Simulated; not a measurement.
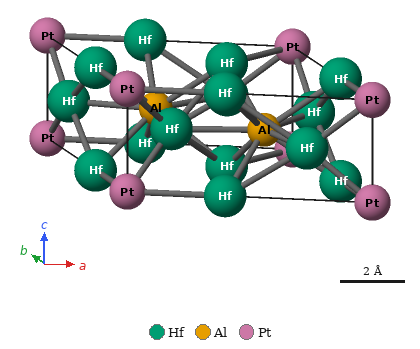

Figure 1. The structure as given in the input (ball-and-stick view of the cell of the calculation, seen slightly off an axis).

# Single-point calculation, with input and output: Hf₆Al₂Pt

System: Hf₆Al₂Pt (P-62m, 9 atoms in the cell).
Method: DFT PBEsol, scalar-relativistic, plane waves, PAW, no spin polarisation.

The structure derives from a Materials Project entry. Figures and captions count atoms from 1; the log counts them from 0 in places.

### The input
```yaml
crystal:
  lattice:
    - [7.9034009199, 0.0, 0.0]
    - [-3.9517004599, 6.8445459729, 0.0]
    - [0.0, 0.0, 3.33365742]
  atoms:
    - { symbol: Hf, position: [0.0, 0.73304618, 0.5] }
    - { symbol: Hf, position: [0.26695382, 0.26695382, 0.5] }
    - { symbol: Hf, position: [0.73304618, 0.0, 0.5] }
    - { symbol: Hf, position: [0.0, 0.39888107, 0.0] }
    - { symbol: Hf, position: [0.60111893, 0.60111893, 0.0] }
    - { symbol: Hf, position: [0.39888107, 0.0, 0.0] }
    - { symbol: Al, position: [0.33333333, 0.66666667, 0.5] }
    - { symbol: Al, position: [0.66666667, 0.33333333, 0.5] }
    - { symbol: Pt, position: [0.0, 0.0, 0.0] }
basis:
  ecutwfc: 420
  fft_grid_basis: typed
kpoints:
  mp_grid: { grid: [6, 6, 10] }
hamiltonian:
  xc: pbesol
scf:
  occupations: { method: gaussian, width: 0.05 }
output:
  forces: true
  stress: true
  eigenvalues: true
  bader: true
  write_density: true
  volumetric_format: npy
```

Launch command:
```bash
dft run input.yaml --threads 2 --pin off --max-ram 4096MiB --backend cpu --events-out ev --progress --plain --runs-dir out
```

### The program's output
```
Engine: dft, x86_64-unknown-linux-gnu
Pseudopotentials: kind: paw
Pseudopotential: Hf, paw, valence charge 26, recommended cutoff 420 eV (normal), Hf.paw
Pseudopotential: Al, paw, valence charge 3, recommended cutoff 420 eV (normal), Al.paw
Pseudopotential: Pt, paw, valence charge 18, recommended cutoff 420 eV (normal), Pt.paw
Functional definition: PBEsol
  exchange = pbesol_x
  correlation = pbesol_c
Crystal: 9 atoms, lattice volume = 180.335 Å³
Basis set: ecut = 420 eV, 3545 PW (Γ), exchange–correlation on 108×108×48 points (8 copies of the dense FFT grid, shifted against one another)
Bands: 108, of which v1, the nominal top of the filled ones, is band 90 counted from 1 (89 counted from 0)
Symmetry: 12 space group operations
Space group: P-62m (ITA 189), of the structure as read, at distance tolerance 5.6e-5 Å
k-points: 42 of 360 (time reversal used)
Non-local potential: Hf, projectors of the file, l = 0: 3, l = 1: 2, l = 2: 2, l = 3: 3
Non-local potential: Al, projectors of the file, l = 0: 2, l = 1: 2, l = 2: 1
Non-local potential: Pt, projectors of the file, l = 0: 3, l = 1: 2, l = 2: 2, l = 3: 1
PAW form: soft (Blöchl's): semilocal exchange-correlation on the pseudo side does not see the compensation charge
PAW frozen core: Hf, regenerated for the run's functional, and the local potential with it (the file was generated under x = pbe(κ = 0.804, μ = 0.2195149727645171), c = pbe(β = 0.06672455060314922))
PAW frozen core: Al, regenerated for the run's functional, and the local potential with it (the file was generated under x = pbe(κ = 0.804, μ = 0.2195149727645171), c = pbe(β = 0.06672455060314922))
PAW frozen core: Pt, regenerated for the run's functional, and the local potential with it (the file was generated under x = pbe(κ = 0.804, μ = 0.2195149727645171), c = pbe(β = 0.06672455060314922))
PAW one-centre angular grid: Hf, 590 points (default); XC on 64 Gauss nodes
PAW one-centre angular grid: Al, 110 points (default); XC on 64 Gauss nodes
PAW one-centre angular grid: Pt, 590 points (default); XC on 64 Gauss nodes
Initial density: superposition of atomic densities (neutral atoms: chi_scale 0, normalization atom), corrected by the library's trained network
Initial wavefunctions: pseudopotential atomic-orbital guess
Functional: x = pbesol(κ = 0.804, μ = 0.12345679012345678), c = pbesol(β = 0.046)
SCF iter   1: F=—  HF=-107025.267290 eV  |F-HF|=—  |Δ(HF+E_count)|=         —  Δρ=5.37e-3  dr2=1.13e-1  ethr=1.77e-3  ⟨swp⟩=5.8  Hψ=14189  notcnv=0  defer=107
preconditioner: auto → Kerker (q_TF=auto, 2.727 Å⁻¹)  [metal: Δε(μ)=0.016 eV  Ē_g=16.238 eV  σ=0.050 eV  W_gap=0.17  n_scr=68 (ndim 8)  ℏωp=35.0 eV  f_vac=0.000  D(μ)=8.14/eV (n_scr^D=74)]
SCF iter   2: F=—  HF=-107025.255811 eV  |F-HF|=—  |Δ(HF+E_count)|=   1.15e-2  Δρ=2.55e-3  dr2=2.29e-2  ethr=6.29e-5  ⟨swp⟩=2.0  Hψ=5743  notcnv=0  defer=158
SCF iter   3: F=—  HF=-107025.252289 eV  |F-HF|=—  |Δ(HF+E_count)|=   3.52e-3  Δρ=1.08e-3  dr2=4.63e-3  ethr=1.27e-5  ⟨swp⟩=2.0  Hψ=5648  notcnv=0  defer=158
SCF iter   4: F=—  HF=-107025.251475 eV  |F-HF|=—  |Δ(HF+E_count)|=   8.14e-4  Δρ=4.75e-4  dr2=7.53e-4  ethr=2.57e-6  ⟨swp⟩=2.0  Hψ=7317  notcnv=0  defer=158
SCF iter   5: F=—  HF=-107025.251200 eV  |F-HF|=—  |Δ(HF+E_count)|=   2.75e-4  Δρ=2.11e-4  dr2=1.42e-4  ethr=4.19e-7  ⟨swp⟩=2.0  Hψ=6668  notcnv=0  defer=158
SCF iter   6: F=—  HF=-107025.251157 eV  |F-HF|=—  |Δ(HF+E_count)|=   4.30e-5  Δρ=4.58e-5  dr2=6.71e-6  ethr=7.87e-8  ⟨swp⟩=2.8  Hψ=7606  notcnv=0  defer=158
SCF iter   7: F=—  HF=-107025.251399 eV  |F-HF|=—  |Δ(HF+E_count)|=   2.42e-4  Δρ=3.66e-5  dr2=3.66e-6  ethr=3.73e-9  ⟨swp⟩=2.1  Hψ=7825  notcnv=0  defer=180
SCF iter   8: F=—  HF=-107025.251397 eV  |F-HF|=—  |Δ(HF+E_count)|=   1.73e-6  Δρ=1.52e-5  dr2=5.09e-7  ethr=2.04e-9  ⟨swp⟩=2.0  Hψ=7807  notcnv=0  defer=180
SCF iter   9: F=-107025.251397 eV  HF=-107025.251397 eV  |F-HF|=5.75e-8  |Δ(HF+E_count)|=   2.21e-7  Δρ=3.99e-6  dr2=3.53e-8  ethr=5.56e-11  ⟨swp⟩=10.9  Hψ=23854  notcnv=0
SCF 1 converged in 9 iterations: F = -107025.251397 eV  dr2 = 3.53e-8
  greatest PAW one-centre occupation: 1.000 electrons in one spin orbital (limit 2), on the Pt atom at site 8 (counted from 0), in its partial waves of l = 0
SCF converged after 9 iterations
Free energy (F): -107025.251397 eV
Harris-Foulkes:  -107025.251397 eV  (|F-HF|=5.75e-8)
Internal energy: -107025.240673 eV  (E = F + TS)
E sigma→0 (E₀):  -107025.246035 eV
Entropy (-TS):   -0.010724 eV (-1.192 meV/atom)
Fermi energy:    17.712930 eV
--- Per-component energies (eV) ---
  E_band       = -247.539215
  E_kinetic    = 3225.865410
  E_local      = -36820.664486  (includes V_loc(G=0)·N_el)
  E_nonlocal   = -7210.848273
  E_hartree    = 17147.139129
  E_xc         = -2125.505922
  E_vxc        = -1956.487343  (∫ρ·V_xc dr)
  E_paw        = -51067.942890  (= ΣΔE_a)
  E_vpaw       = 8220.300380  (= ΣTr[D̂ρ^β])
  E_aug_tail   = 0.000166  (compensation charges beyond the density's cutoff)
  E_ewald      = -30181.115616
  E_core_change = 7.831809  (= ΣΔE_core)
  E_smearing   = -0.010724  (= −TS)
  E_closure    = 0.000000  (closes the sum)
  Σ components = -107025.251397   (vs F -107025.251397, Δ=0.00e0)
--- Forces (eV/Å), atoms counted from 1 ---
  atom   1  Hf     0.05493485    -0.09514996     0.00000000
  atom   2  Hf     0.05493485     0.09514996     0.00000000
  atom   3  Hf    -0.10986971     0.00000000     0.00000000
  atom   4  Hf     0.01015744    -0.01759320     0.00000000
  atom   5  Hf     0.01015744     0.01759320     0.00000000
  atom   6  Hf    -0.02031488     0.00000000     0.00000000
  atom   7  Al     0.00000000     0.00000000     0.00000000
  atom   8  Al     0.00000000     0.00000000     0.00000000
  atom   9  Pt     0.00000000     0.00000000     0.00000000
  max |Σ_I F_I| component: 7.29e-17 eV/Å
--- Stress (GPa, compression-positive) ---
       -2.131299      -0.000000       0.000000
       -0.000000      -2.131299       0.000000
        0.000000       0.000000      -2.125721
  P = ⅓ Tr σ = -2.1294 GPa (-21.294 kbar)
--- Band table (eV; the first three rows and the last of 42) ---
  k-point 0: bands = ["-81.4336", "-43.9317", "-43.9090", "-43.9090", "-43.8986", "-43.8986", "-43.8774", "-35.6409", "-35.5920", "-35.5920", "-12.8741", "-12.7938", "-12.7902", "-12.7902", "-12.6554", "-12.6554", "-12.5894", "-12.5894", "-12.5216", "-12.4465", "-12.4465", "-12.4083", "-12.4061", "-12.3748", "-12.3748", "-12.3600", "-12.3600", "-12.2822", "6.0865", "6.0865", "6.0867", "6.0926", "6.0932", "6.0932", "6.1032", "6.1045", "6.1045", "6.1051", "6.1051", "6.1093", "6.1103", "6.1121", "6.1156", "6.1156", "6.1157", "6.1157", "6.1168", "6.1193", "6.1193", "6.1245", "6.1247", "6.1247", "6.1283", "6.1283", "6.1322", "6.1371", "6.1371", "6.1385", "6.1385", "6.1401", "6.1437", "6.1460", "6.1479", "6.1479", "6.1490", "6.1521", "6.1521", "6.1641", "6.1641", "6.1653", "9.5004", "11.7187", "12.2699", "12.7246", "12.7246", "12.7391", "13.7907", "13.7907", "13.9320", "13.9320", "14.3494", "14.3494", "16.2004", "16.2004", "16.3854", "17.5985", "17.5985", "18.4222", "18.4222", "18.6404", "18.6642", "18.8376", "18.9783", "19.2325", "19.2325", "19.4397", "19.4397", "19.6196", "20.2659", "20.2659", "20.5191", "20.5191", "20.7778", "21.6568", "21.6641", "21.6641", "22.1416", "22.1416"]
  k-point 1: bands = ["-81.4336", "-43.9295", "-43.9077", "-43.9077", "-43.8978", "-43.8978", "-43.8778", "-35.6436", "-35.5919", "-35.5919", "-12.8611", "-12.7822", "-12.7820", "-12.7820", "-12.6620", "-12.6620", "-12.6042", "-12.6042", "-12.5426", "-12.4672", "-12.4672", "-12.4148", "-12.4140", "-12.3825", "-12.3825", "-12.3590", "-12.3590", "-12.3122", "6.0874", "6.0874", "6.0882", "6.0926", "6.0926", "6.0936", "6.1036", "6.1044", "6.1044", "6.1070", "6.1077", "6.1077", "6.1088", "6.1132", "6.1142", "6.1142", "6.1171", "6.1171", "6.1206", "6.1206", "6.1207", "6.1262", "6.1262", "6.1262", "6.1288", "6.1288", "6.1298", "6.1360", "6.1360", "6.1379", "6.1379", "6.1406", "6.1426", "6.1451", "6.1484", "6.1484", "6.1500", "6.1500", "6.1502", "6.1614", "6.1614", "6.1618", "9.6860", "11.8965", "12.3415", "12.8265", "12.8265", "12.8315", "13.5576", "13.5576", "14.1346", "14.1346", "14.6038", "14.6038", "16.2036", "16.2036", "16.4834", "17.5092", "17.5092", "18.0359", "18.1015", "18.1015", "18.2880", "18.7437", "19.0758", "19.0758", "19.3812", "19.4300", "19.6582", "19.6582", "20.2094", "20.2094", "20.8964", "20.8964", "20.9263", "21.5872", "21.7394", "21.7394", "22.0681", "22.0681"]
  k-point 2: bands = ["-81.4334", "-43.9233", "-43.9044", "-43.9044", "-43.8958", "-43.8958", "-43.8792", "-35.6508", "-35.5918", "-35.5918", "-12.8258", "-12.7669", "-12.7669", "-12.7494", "-12.6871", "-12.6871", "-12.6423", "-12.6423", "-12.5939", "-12.5017", "-12.5017", "-12.4459", "-12.4342", "-12.4007", "-12.4007", "-12.3833", "-12.3637", "-12.3637", "6.0894", "6.0894", "6.0909", "6.0909", "6.0911", "6.0957", "6.1001", "6.1047", "6.1055", "6.1055", "6.1114", "6.1114", "6.1115", "6.1144", "6.1144", "6.1185", "6.1185", "6.1185", "6.1223", "6.1247", "6.1247", "6.1274", "6.1290", "6.1290", "6.1290", "6.1294", "6.1294", "6.1335", "6.1335", "6.1368", "6.1368", "6.1392", "6.1412", "6.1456", "6.1457", "6.1457", "6.1498", "6.1498", "6.1524", "6.1529", "6.1549", "6.1549", "10.2221", "12.4080", "12.5461", "13.0579", "13.0579", "13.0629", "13.2291", "13.2291", "14.6306", "14.6306", "15.0309", "15.0309", "16.2451", "16.2451", "16.5601", "17.2852", "17.2852", "17.3247", "17.4994", "17.6520", "17.6520", "18.4119", "18.6977", "18.6977", "18.9817", "19.6329", "19.9566", "19.9566", "20.3878", "20.3878", "21.1685", "21.3971", "21.3971", "21.5087", "21.7088", "21.7088", "21.7141", "22.1533"]
  k-point 41: bands = ["-81.4330", "-43.8981", "-43.8947", "-43.8947", "-43.8917", "-43.8917", "-43.8914", "-35.6695", "-35.5915", "-35.5915", "-12.8618", "-12.7901", "-12.7901", "-12.7851", "-12.7851", "-12.7777", "-12.6004", "-12.6004", "-12.5876", "-12.5763", "-12.5763", "-12.5362", "-12.4980", "-12.4827", "-12.4827", "-12.4129", "-12.4129", "-12.4071", "6.0879", "6.0894", "6.0917", "6.0917", "6.0966", "6.0966", "6.0983", "6.0983", "6.1057", "6.1057", "6.1062", "6.1071", "6.1104", "6.1157", "6.1157", "6.1200", "6.1200", "6.1208", "6.1262", "6.1262", "6.1279", "6.1279", "6.1296", "6.1327", "6.1357", "6.1357", "6.1367", "6.1371", "6.1371", "6.1385", "6.1422", "6.1422", "6.1427", "6.1430", "6.1442", "6.1442", "6.1468", "6.1468", "6.1476", "6.1512", "6.1517", "6.1517", "12.6350", "12.6350", "12.9250", "13.2561", "13.2561", "13.4933", "13.4933", "14.1646", "14.5410", "14.5410", "15.4813", "16.3217", "16.3217", "16.4156", "16.5539", "16.9448", "17.0450", "17.0450", "17.0589", "17.1878", "17.1878", "17.3604", "17.3604", "17.8842", "19.4835", "19.4835", "19.6535", "19.6535", "20.3381", "20.4156", "20.9309", "20.9309", "21.9172", "22.8266", "22.8266", "23.2776", "23.2776", "23.3042"]
--- Bader charges: 9 sites ---
  site symbol  charge [e]  shift [e]
     0     Hf      0.7856     0.0004
     1     Hf      0.7856     0.0004
     2     Hf      0.7856     0.0004
     3     Hf      0.6021     0.0000
     4     Hf      0.6022     0.0000
     5     Hf      0.6021     0.0000
     6     Al     -0.9537     0.0000
     7     Al     -0.9537     0.0000
     8     Pt     -2.2559     0.0012
  estimated error of the sums over rays = 7.5e-4 e
```

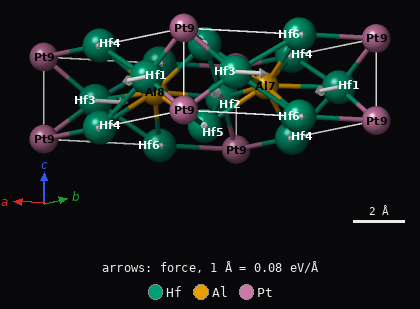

Figure 2. Forces on the atoms as white arrows (ball-and-stick view of the cell of the calculation, seen at an oblique angle; atoms are numbered from 1 in the order of the input). The largest act on Hf1, Hf2, Hf3 (0.11 eV/Å). The geometry is not a stationary point of this energy.

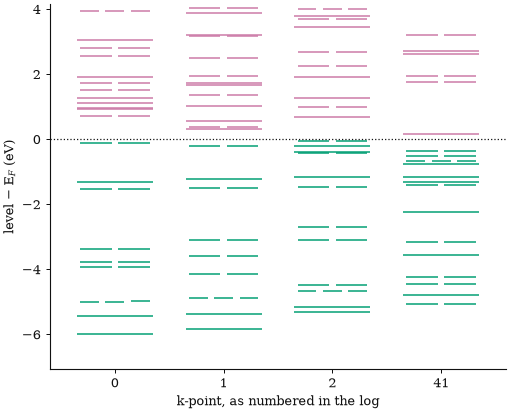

Figure 3. Kohn–Sham levels near the Fermi level (dotted) at the few k-points that the log prints; levels within 0.02 eV of each other stand side by side. The system is metallic on the full mesh.

### Summary

| quantity | value |
| --- | --- |
| outcome | converged |
| space group (tolerance 0.01 Å) | P-62m (189) |
| electrons treated | 180 |
| free energy | −107025.2514 eV |
| Fermi energy | 17.713 eV |
| gap on the k-point mesh | none (metallic) |
| pressure | −2.13 GPa |
| largest force (length of the vector) | 0.110 eV/Å |
| hardware | 2 threads of Intel Xeon @ 2.50GHz (Skylake/Cascade Lake), 16 GiB of memory available, shared host |
| wall time | 99 s (CPU time 3.3 min) |
| peak memory | 0.91 GiB |

### Remarks

Spin–orbit coupling is left out, which matters for Hf and Pt.
